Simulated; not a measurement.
**Single-point calculation, with input and output: TiO2 (part 1 of 2)**

The run: single-point calculation of TiO2 (9 atoms in the cell). Method and program: DFT r2SCAN, scalar-relativistic, plane waves, PAW, spin-polarised.

The structure derives from a Materials Project entry. Figures and captions count atoms from 1; the log counts them from 0 in places.

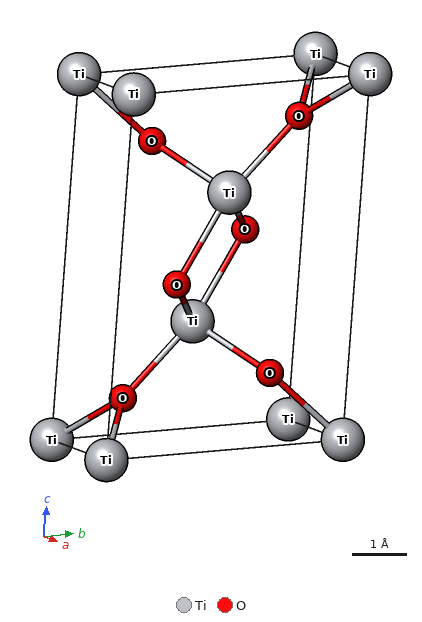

The input geometry (ball-and-stick view of the cell of the calculation, seen slightly off an axis). An atom can appear more than once, as a periodic image. Near neighbours in the periodic cell (some may lie outside the picture): Ti has 6 O at 1.95 to 1.98 Å; O has 3 Ti at 1.95 to 1.98 Å.

Input file:
```yaml
crystal:
  lattice:
    - [2.9682645463, 0.0, 0.0]
    - [0.0002080834, 4.7076067549, 0.0]
    - [1.4835696211, 0.242353462, 7.0834647979]
  atoms:
    - { symbol: Ti, position: [0.66170814, 0.52047436, 0.68449636], spin: 1.0 }
    - { symbol: Ti, position: [0.34464021, 0.48025965, 0.31695987], spin: 1.0 }
    - { symbol: Ti, position: [0.00337187, 0.00038881, 0.00070319], spin: 1.0 }
    - { symbol: O, position: [0.56802567, 0.81530006, 0.87282718] }
    - { symbol: O, position: [0.22940715, 0.70300728, 0.54951473] }
    - { symbol: O, position: [0.90649721, 0.69183699, 0.19517157] }
    - { symbol: O, position: [0.10123624, 0.30895342, 0.80624322] }
    - { symbol: O, position: [0.77792634, 0.29772875, 0.45187807] }
    - { symbol: O, position: [0.44003816, 0.18543769, 0.1285388] }
basis:
  ecutwfc: 500
kpoints:
  mp_grid: { grid: [6, 4, 6] }
hamiltonian:
  xc: r2scan
scf:
  occupations: { method: gaussian, width: 0.1 }
  lower_state_search: "off"
output:
  forces: true
  stress: true
  eigenvalues: true
  populations: true
magnetization:
  spin_polarized: true
```

Command:
```bash
dft run input.yaml --threads 2 --pin off --max-ram 5120MiB --backend cpu --events-out ev --progress --plain --runs-dir out
```

Log:
```
Engine: dft, x86_64-unknown-linux-gnu
Pseudopotentials: kind: paw
Pseudopotential: Ti, paw, valence charge 12, recommended cutoff 500 eV (meta_gga), Ti.paw
Pseudopotential: O, paw, valence charge 6, recommended cutoff 500 eV (meta_gga), O.paw
Functional definition: r2SCAN
  parameter k0 = 0.174
  parameter k1 = 0.065
  parameter a1 = 4.9479
  exchange = r2scan_x(k0 = k0, k1 = k1, a1 = a1)
  correlation = r2scan_c
Crystal: 9 atoms, lattice volume = 98.980 Å³
Basis set: ecut = 500 eV, 2535 PW (Γ), exchange–correlation on 96×144×216 points (64 copies of the dense FFT grid, shifted against one another)
Bands: 47, of which v1, the nominal top of the filled ones, is band 36 counted from 1 (35 counted from 0)
Symmetry: 1 space group operations
Space group: P1 (ITA 1), of the structure as read, at distance tolerance 4.6e-5 Å
Magnetic group: BNS 1.1 (UNI 1), of the structure as read, at distance tolerance 4.6e-5 Å
k-points: 76 of 144 (time reversal used)
Non-local potential: Ti, projectors of the file, l = 0: 3, l = 1: 2, l = 2: 3, l = 3: 1
Non-local potential: O, projectors of the file, l = 0: 2, l = 1: 2, l = 2: 1
PAW form: soft (Blöchl's): semilocal exchange-correlation on the pseudo side does not see the compensation charge
PAW frozen core: Ti, regenerated for the run's functional (the file was generated under x = pbe(κ = 0.804, μ = 0.2195149727645171), c = pbe(β = 0.06672455060314922))
PAW frozen core: O, regenerated for the run's functional (the file was generated under x = pbe(κ = 0.804, μ = 0.2195149727645171), c = pbe(β = 0.06672455060314922))
PAW one-centre angular grid: Ti, 590 points (default); XC on 160 Gauss nodes
PAW one-centre angular grid: O, 302 points (default); XC on 160 Gauss nodes
Initial density: superposition of atomic densities (chi_scale 0.1, normalization cell, long waves kept (reshape's long-wave potential 0.06 eV rms))
Starting moments: Σ|m| = 3 μB on 3 of 9 sites
Initial wavefunctions: pseudopotential atomic-orbital guess
Functional: x = r2scan, c = r2scan; τ floored in thin density (d = 2e-4 eV/Å³)
SCF iter   1: F=-10936.084784 eV  HF=-10937.943549 eV  |F-HF|=1.86e0  |Δ(HF+E_count)|=         —  Δρ=6.10e-2 (↑6.10e-2 ↓5.28e-2)  dr2=5.67e0  dr2_τ=3.19e-1  dr2_m=1.72e0  M=0.000 μB ∫|m|=0.749 μB  β_m=0.30  ethr=3.10e-3  ⟨swp⟩=5.9  Hψ=28238  notcnv=0
preconditioner: auto → Resta (q_TF=auto, 2.587 Å⁻¹)  ε∞=6.5  [insulator: Δε(μ)=2.647 eV  Ē_g=10.999 eV  σ=0.100 eV  W_gap=1.00  n_scr=30 (ndim 8)  ℏωp=25.9 eV  f_vac=0.001  D(μ)=0.00/eV (n_scr^D=0)  ε∞_Penn≈6.5]
spin=Collinear: Resta preconditioning applied to the charge; magnetization (m = ρ↑ − ρ↓) channel mixes plain (no charge-response kernel on spin).
SCF iter   2: F=-10938.072746 eV  HF=-10938.010210 eV  |F-HF|=6.25e-2  |Δ(HF+E_count)|=   6.67e-2  Δρ=3.90e-2 (↑3.64e-2 ↓3.90e-2)  dr2=1.86e0  dr2_τ=4.54e-2  dr2_m=8.61e-1  M=0.000 μB ∫|m|=0.744 μB  β_m=0.30  ethr=3.10e-3  ⟨swp⟩=2.9  Hψ=13869  notcnv=0  defer=326  κ⁻¹=1.0e0(r=1)
SCF iter   3: F=-10938.358608 eV  HF=-10938.293715 eV  |F-HF|=6.49e-2  |Δ(HF+E_count)|=   2.84e-1  Δρ=2.90e-2 (↑2.42e-2 ↓2.90e-2)  dr2=7.83e-1  dr2_τ=1.98e-2  dr2_m=4.57e-1  M=0.000 μB ∫|m|=0.636 μB  β_m=0.30  ethr=2.58e-3  ⟨swp⟩=2.2  Hψ=10163  notcnv=0  defer=326  κ⁻¹=3.5e-2(r=2)
SCF iter   4: F=-10938.519798 eV  HF=-10938.413906 eV  |F-HF|=1.06e-1  |Δ(HF+E_count)|=   1.20e-1  Δρ=1.92e-2 (↑1.92e-2 ↓1.53e-2)  dr2=4.92e-2  dr2_τ=6.35e-3  dr2_m=2.59e-1  M=0.000 μB ∫|m|=0.485 μB  β_m=0.30  ethr=1.09e-3  ⟨swp⟩=2.0  Hψ=11786  notcnv=0  defer=326  κ⁻¹=1.2e-3(r=3)
SCF iter   5: F=-10938.538270 eV  HF=-10938.475473 eV  |F-HF|=6.28e-2  |Δ(HF+E_count)|=   6.16e-2  Δρ=1.32e-2 (↑1.32e-2 ↓1.25e-2)  dr2=2.27e-2  dr2_τ=3.02e-3  dr2_m=1.43e-1  M=0.000 μB ∫|m|=0.405 μB  β_m=0.30  ethr=6.83e-5  ⟨swp⟩=2.4  Hψ=12267  notcnv=0  defer=318  κ⁻¹=1.1e-3(r=4)
SCF iter   6: F=-10938.545972 eV  HF=-10938.512577 eV  |F-HF|=3.34e-2  |Δ(HF+E_count)|=   3.71e-2  Δρ=9.52e-3 (↑9.47e-3 ↓9.52e-3)  dr2=3.57e-3  dr2_τ=1.51e-3  dr2_m=8.08e-2  M=0.000 μB ∫|m|=0.335 μB  β_m=0.30  ethr=3.15e-5  ⟨swp⟩=2.5  Hψ=12022  notcnv=0  defer=318  κ⁻¹=3.2e-4(r=5)
SCF iter   7: F=-10938.549505 eV  HF=-10938.530634 eV  |F-HF|=1.89e-2  |Δ(HF+E_count)|=   1.81e-2  Δρ=7.27e-3 (↑7.06e-3 ↓7.27e-3)  dr2=1.22e-3  dr2_τ=8.27e-4  dr2_m=4.62e-2  M=0.000 μB ∫|m|=0.277 μB  β_m=0.30  ethr=4.96e-6  ⟨swp⟩=2.0  Hψ=10257  notcnv=0  defer=318  κ⁻¹=6.0e-5(r=6)
SCF iter   8: F=-10938.551832 eV  HF=-10938.540818 eV  |F-HF|=1.10e-2  |Δ(HF+E_count)|=   1.02e-2  Δρ=5.49e-3 (↑5.49e-3 ↓5.43e-3)  dr2=1.48e-4  dr2_τ=4.74e-4  dr2_m=2.70e-2  M=0.000 μB ∫|m|=0.230 μB  β_m=0.30  ethr=1.70e-6  ⟨swp⟩=2.0  Hψ=11899  notcnv=0  defer=318
Mixer restart at iter 8: flushing history
spin-set hold released at iteration 8 (site moments contracting): the magnetisation degrees of freedom join the quasi-Newton model from the next iteration; the mixer history was flushed
SCF iter   9: F=-10938.553229 eV  HF=-10938.546624 eV  |F-HF|=6.60e-3  |Δ(HF+E_count)|=   5.81e-3  Δρ=4.22e-3 (↑4.22e-3 ↓4.19e-3)  dr2=8.27e-5  dr2_τ=2.79e-4  dr2_m=1.60e-2  M=0.000 μB ∫|m|=0.191 μB  β_m=0.30  ethr=2.06e-7  ⟨swp⟩=2.0  Hψ=12958  notcnv=0  defer=318  κ⁻¹=1.0e0(r=1)
SCF iter  10: F=-10938.555843 eV  HF=-10938.555459 eV  |F-HF|=3.84e-4  |Δ(HF+E_count)|=   8.83e-3  Δρ=9.51e-4 (↑9.08e-4 ↓9.51e-4)  dr2=1.07e-5  dr2_τ=1.72e-5  dr2_m=7.82e-4  M=0.000 μB ∫|m|=0.060 μB  β_m=0.30  ethr=1.15e-7  ⟨swp⟩=3.0  Hψ=16094  notcnv=0  defer=318  κ⁻¹=5.2e-4(r=2)
SCF iter  11: F=-10938.556065 eV  HF=-10938.556015 eV  |F-HF|=5.02e-5  |Δ(HF+E_count)|=   5.56e-4  Δρ=3.71e-4 (↑3.71e-4 ↓3.14e-4)  dr2=9.52e-6  dr2_τ=3.15e-6  dr2_m=1.05e-4  M=0.000 μB ∫|m|=0.023 μB  β_m=0.30  ethr=1.49e-8  ⟨swp⟩=3.0  Hψ=16276  notcnv=0  defer=318  κ⁻¹=1.6e-4(r=3)
SCF iter  12: F=-10938.556110 eV  HF=-10938.556104 eV  |F-HF|=5.80e-6  |Δ(HF+E_count)|=   8.91e-5  Δρ=7.39e-5 (↑7.39e-5 ↓6.99e-5)  dr2=1.12e-6  dr2_τ=2.54e-7  dr2_m=4.40e-6  M=0.000 μB ∫|m|=0.005 μB  β_m=0.30  ethr=1.32e-8  ⟨swp⟩=3.0  Hψ=14813  notcnv=0  defer=318  κ⁻¹=1.3e-4(r=4)
SCF iter  13: F=-10938.556112 eV  HF=-10938.556110 eV  |F-HF|=2.89e-6  |Δ(HF+E_count)|=   5.24e-6  Δρ=4.05e-5 (↑4.05e-5 ↓4.03e-5)  dr2=2.30e-7  dr2_τ=4.34e-8  dr2_m=1.42e-6  M=0.000 μB ∫|m|=0.002 μB  β_m=0.30  ethr=1.56e-9  ⟨swp⟩=2.7  Hψ=14289  notcnv=0  defer=318  κ⁻¹=3.5e-5(r=5)
SCF iter  14: F=-10938.556113 eV  HF=-10938.556113 eV  |F-HF|=4.76e-7  |Δ(HF+E_count)|=   3.01e-6  Δρ=1.67e-5 (↑1.63e-5 ↓1.67e-5)  dr2=6.03e-8  dr2_τ=7.72e-9  dr2_m=2.36e-7  M=0.000 μB ∫|m|=0.001 μB  β_m=0.30  ethr=1.39e-10  ⟨swp⟩=11.5  Hψ=32711  notcnv=0  κ⁻¹=5.8e-6(r=6)
iter 15 did not close the SCF: its close was put off for a magnetic moment that had not settled (scf_convergence_deferred on its scf_iter line)
SCF iter  15: F=-10938.556113 eV  HF=-10938.556113 eV  |F-HF|=1.18e-8  |Δ(HF+E_count)|=   5.78e-7  Δρ=3.69e-6 (↑3.69e-6 ↓3.59e-6)  dr2=1.54e-8  dr2_τ=4.64e-10  dr2_m=9.33e-9  M=0.000 μB ∫|m|=0.000 μB  β_m=0.30  ethr=8.38e-11  ⟨swp⟩=5.0  Hψ=26855  notcnv=0  κ⁻¹=1.3e-6(r=7)
iter 16 did not close the SCF: its close was put off for a magnetic moment that had not settled (scf_convergence_deferred on its scf_iter line)
SCF iter  16: F=-10938.556113 eV  HF=-10938.556113 eV  |F-HF|=2.92e-9  |Δ(HF+E_count)|=   1.82e-8  Δρ=1.74e-6 (↑1.74e-6 ↓1.42e-6)  dr2=3.49e-9  dr2_τ=8.60e-11  dr2_m=1.81e-9  M=0.000 μB ∫|m|=0.000 μB  β_m=0.30  ethr=2.13e-11  ⟨swp⟩=1.7  Hψ=21670  notcnv=0  κ⁻¹=9.5e-8(r=8)
iter 17 did not close the SCF: its close was put off for a magnetic moment that had not settled (scf_convergence_deferred on its scf_iter line)
SCF iter  17: F=-10938.556113 eV  HF=-10938.556113 eV  |F-HF|=8.86e-10  |Δ(HF+E_count)|=   2.90e-9  Δρ=1.07e-6 (↑1.07e-6 ↓8.81e-7)  dr2=1.70e-9  dr2_τ=2.83e-11  dr2_m=6.86e-10  M=0.000 μB ∫|m|=0.000 μB  β_m=0.30  ethr=4.85e-12  ⟨swp⟩=1.1  Hψ=17695  notcnv=0  κ⁻¹=1.2e-8(r=8)
SCF iter  18: F=-10938.556113 eV  HF=-10938.556113 eV  |F-HF|=1.26e-10  |Δ(HF+E_count)|=   1.45e-9  Δρ=2.49e-7 (↑2.44e-7 ↓2.49e-7)  dr2=1.03e-10  dr2_τ=3.21e-12  dr2_m=4.22e-11  M=0.000 μB ∫|m|=0.000 μB  ethr=2.36e-12  ⟨swp⟩=1.0  Hψ=20015  notcnv=0
WARN: the starting moments were not kept: the SCF closed with an absolute magnetisation of 9.6e-6 μB, where they sum to 3 μB in size (3 sites). That is at most 0.1 of that sum. Measured as dr2_m measures the in/out step, that magnetisation stands 6.6e-12 eV from none, at or under the dr2_threshold of 1.0e-7 eV: it is no larger than a step whose dr2_m would equal this threshold. The system may hold no moment; this SCF shows only that its start led to no more than that. To try another start: raise the starting moments (crystal.atoms[].spin, magnetization.per_species, magnetization.initial_magnetization, or on a non-collinear deck that types none of these the spinor_matrix: blocks that start its atoms; where the total moment is fixed, keep their sum and leave initial_magnetization as it is; typed ones take the place of any that the run laid by itself, positive ones on a crystal's lanthanoids without a Hubbard term where scf.initial_density.shell_occupations: [] is typed) or, if the notice of its spin-set hold's release reads "site moments contracting" or "site moments show no strong build", lengthen the hold (scf.mixing.spin_hold: { on: { confirm: 4 } }). Each may lead to a state that holds a moment. A second SCF, from the converged charge density, with the starting moments and any scf.initial_density.shell_occupations laid on it anew, would have followed, and was not run: the deck does not ask for one (magnetization.retry_lost_moments is false, the default). To let it run, set magnetization.retry_lost_moments: true and run the deck again, where that key's refused combinations let it; where memory then withholds it, that run's warning says so.
SCF 1 converged in 18 iterations: F = -10938.556113 eV  dr2 = 1.03e-10
  greatest PAW one-centre occupation: 1.000 electrons in one spin orbital (limit 2), on the Ti atom at site 2 (counted from 0), in its partial waves of l = 0
```

Cost: a run of the r2SCAN single point behind this (9 atoms in its input) took 3.3 min of wall time on 2 threads of Arm Neoverse V1, with a peak memory of 0.94 GiB. The host was shared with other jobs. The program was a development build.
